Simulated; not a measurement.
# NaNbO3 (Lueshite): the dielectric response by several routes, part 2 of 2

How strongly does NaNbO3 (Lueshite) screen? Routes: perturbation theory, a sum over states and the RPA step of G0W0.

Linear response on LDA, plane waves, PAW. Known limits of the many-body steps: not at the basis limit; no spin-orbit coupling.

So far. Step 2 (Response to a homogeneous field): One over ε∞ averages 0.19, somewhat under the quarter of exact exchange in PBE0. Step 3 (Independent-particle spectrum): The sum gives ε∞ = 5.89 and 5.44 without local fields.

## 3. Independent-particle spectrum (continued)

Level of this step: independent-particle optics on LDA, plane waves, PAW.

The loss function has structure finer than the step of the table below, so its rows give means over 2 eV, whole bins alone (the curve runs from 0 to 25 eV). Peaks (eV: height): xx=yy 6.7: 0.481, 14.0: 0.717, 22.7: 1.19; zz 6.5: 0.431, 13.8: 0.733, 16.3: 0.701, 21.4: 1.35.

Independent particles, no local fields, Gaussian width 0.2 eV. Loss function against photon energy; means over each step:

```csv
photon energy (eV),xx=yy,zz
2,2.4e-4,1.0e-4
4,0.0482,0.0553
6,0.258,0.252
8,0.193,0.179
10,0.371,0.357
12,0.447,0.466
14,0.650,0.588
16,0.603,0.599
18,0.629,0.616
20,0.656,0.618
22,1.10,1.14
24,0.987,0.845
```

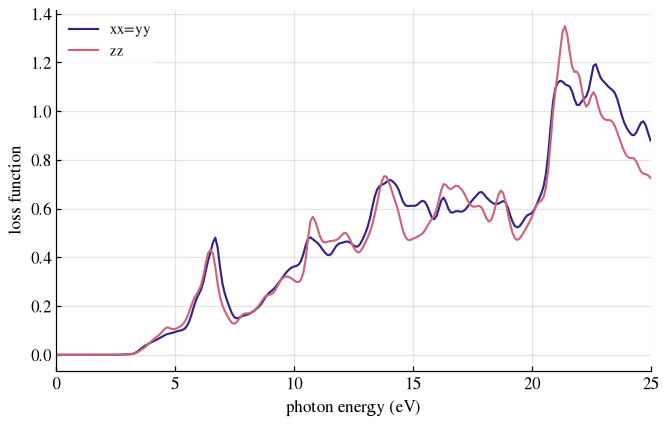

Loss function, plotted against photon energy.

## 4. RPA screening from the G0W0 run

Now the one-shot GW correction: screening in the RPA, then the self-energy of the levels asked for.

This step: G0W0 on LDA, plane waves, PAW.

Input file input.yaml:

```yaml
crystal:
  lattice:
    - [2.7428292764, 1.5835732211, 4.576709489]
    - [-2.7428292764, 1.5835732211, 4.576709489]
    - [0.0, -3.1671464421, 4.576709489]
  atoms:
    - { symbol: Na, position: [0.0019519153, 0.0019519153, 0.0019519153] }
    - { symbol: Na, position: [0.5019519153, 0.5019519153, 0.5019519153] }
    - { symbol: Nb, position: [0.7394924672, 0.7394924672, 0.7394924672] }
    - { symbol: Nb, position: [0.2394924672, 0.2394924672, 0.2394924672] }
    - { symbol: O, position: [0.9705623908, 0.4124732411, 0.5405199856] }
    - { symbol: O, position: [0.4124732411, 0.5405199856, 0.9705623908] }
    - { symbol: O, position: [0.5405199856, 0.9705623908, 0.4124732411] }
    - { symbol: O, position: [0.9124732411, 0.4705623908, 0.0405199856] }
    - { symbol: O, position: [0.0405199856, 0.9124732411, 0.4705623908] }
    - { symbol: O, position: [0.4705623908, 0.0405199856, 0.9124732411] }
kpoints:
  mp_grid: { grid: [4, 4, 4] }
hamiltonian:
  xc: lda
scf:
  occupations: { method: fixed }
gw:
  n_empty_bands: 654
  ecut_chi: 180.0
  qp_bands: [v3, c3]
  qp_kpoints: band_edges
  screening: { model: contour_deformation }
```

Command:

```
> dft run input.yaml --threads 3 --pin off --max-ram 92160MiB --backend cuda --events-out ev --progress --plain --runs-dir out --devices 1 --max-vram 13GiB  # rebuilt from the run's record
```

Numbers of over 12 decimals in the logs are rounded to 6 here.

Output:

```text
GPUs: using 1 of 1 available (devices: 1).
[...]
GPU FFT provider: cuFFT
GPU libraries: cuBLAS 13.8.2, cuFFT 12.4.0, cuSOLVER 12.3.4
Crystal: 10 atoms, lattice volume = 119.273 Å³
Basis set: ecut = 420 eV, 2331 PW (Γ)
Bands: 50, of which v1, the nominal top of the filled ones, is band 40 counted from 1 (39 counted from 0)
Symmetry: 6 space group operations
[...]
k-points: 13 of 64 (time reversal used)
[...]
1    39      6.8516   -25.6032     4.3947   -20.7051  0.7190     6.3434     6.3483  root
[...]
12    40      6.5219   -25.4658     4.4869   -20.4484  0.7164     5.9856     5.9914  root
    12    41     11.1451   -13.3957    -5.4410   -19.9445  0.7550    12.2765    12.2529  root
    12    42     11.1451   -13.3957    -5.4410   -19.9445  0.7550    12.2765    12.2529  root
    12    43     11.4269   -14.3813    -5.4139   -20.9322  0.7455    12.5910    12.5640  root
[key lines of the parts left out:]
SCF converged after 7 iterations
Free energy (F): -15160.569184 eV
Fermi energy:    6.995906 eV
```

Wall time 63 s (1 × NVIDIA H100 80GB HBM3 (shared by 6 runs) with 3 threads of AMD EPYC 7R13 (Zen 3), shared host); peak memory 2.5 GiB; 1.8 min of CPU time.

This step gave:

```yaml
bands_summed: 694
rpa_eps_infinity_on_this_mesh_eigenvalues: 5.029, 5.304, 5.304
plane_waves_in_the_screening_matrix: 647
g0w0_gap_on_the_mesh: 4.293 eV
k_of_the_valence_top: 0, 0, 0
k_of_the_conduction_bottom: 0, 0, 0
starting_gap_on_the_mesh: 2.723 eV
least_direct_g0w0_gap_on_the_computed_points: 4.293 eV
```

The gap on the mesh goes from 2.72 eV to 4.29 eV, a correction of +1.57 eV. Between the two edge states, bare exchange in place of the xc potential would open the gap by 10.74 eV, and correlation takes back 9.17 eV.

Mean over the mesh in bins of 0.25 1/Å. Table of static inverse dielectric function, diagonal by length of q+G:

```
length of q+G (Å⁻¹)  static inverse dielectric function, diagonal
               0.35                                         0.222
               0.74                                         0.317
               1.24                                         0.453
               1.76                                         0.587
               2.26                                         0.691
               2.75                                         0.767
               3.25                                         0.823
               3.75                                         0.863
               4.25                                         0.893
               4.75                                         0.917
               5.25                                         0.937
               5.75                                         0.952
               6.25                                         0.965
               6.75                                         0.975
```

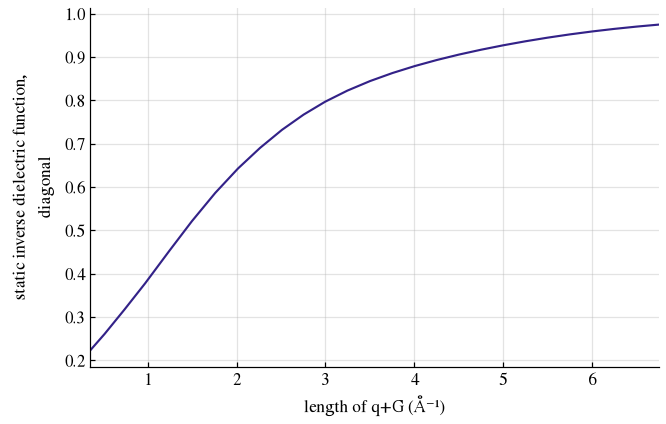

Static inverse dielectric function, diagonal, plotted against length of q+G.

## 5. The values together

Times are wall times on 1 × NVIDIA H100 80GB HBM3 (shared by 6 runs) with 3 threads of AMD EPYC 7R13 (Zen 3), shared host, good to a factor of about two.

```
                                          method                            mesh  ε∞, low  middle  high  mean  time
perturbation theory (local fields and xc kernel)  6×6×6 (response on 216 points)     5.12    5.45  5.45  5.34  77 s
               sum over states (no local fields)                           6×6×6     5.44    5.89  5.89  5.74  52 s
           RPA with local fields, on the GW mesh                           4×4×4     5.03    5.30  5.30  5.21  63 s
```

## 6. Results

| Quantity | Value |
| --- | --- |
| perturbation theory (local fields and xc kernel) | 5.12, 5.45, 5.45 |
| sum over states (no local fields) | 5.44, 5.89, 5.89 |
| RPA with local fields, on the GW mesh | 5.03, 5.30, 5.30 |

**Reading.** Mean Born effective charge: Na1 1.11, Nb3 7.68, O5 -2.93 e. Distinct peaks of the ε₂ (xx=yy) stand at 5.3 and 8.4 eV; the one at 5.3 eV is strongest. The most distinct maxima of the loss function (xx=yy) lie at 6.7, 14.0 and 22.7 eV, the highest at 22.7 eV. The sum without local fields gives 5.74 in the mean against 5.34 by perturbation theory; local fields lower ε∞ and the xc kernel gives part of it back, though the sum also carries the error of its own mesh. The RPA values on the 4×4×4 mesh average 0.98 times those of perturbation theory (means 5.21 and 5.34). Without the xc kernel RPA should lie a little lower, and the mean does, by little. LDA usually puts the gap too low, which tends to raise ε∞. Ions are clamped, so the lattice part of the static constant is not in these numbers.

[Paths, hosts, dates, memory and timing lines, banners, echoed tables and standing remarks are left out of the program output.]

[Logs are printed without paths, hosts, clocks, repeated set-up lines and the standing remarks that a program may print on its own settings, such as how far it seeks lower states.]

[Runs of the session that timed out or met a known fault of the program may be left out.]

[Cells called generated may have been cut or substituted from an entry of the Crystallography Open Database or the Materials Project.]

[Hosts, paths, dates, database ids (printed as entryN), source tags and the programs' standing remarks are cut or masked in the printed files.]
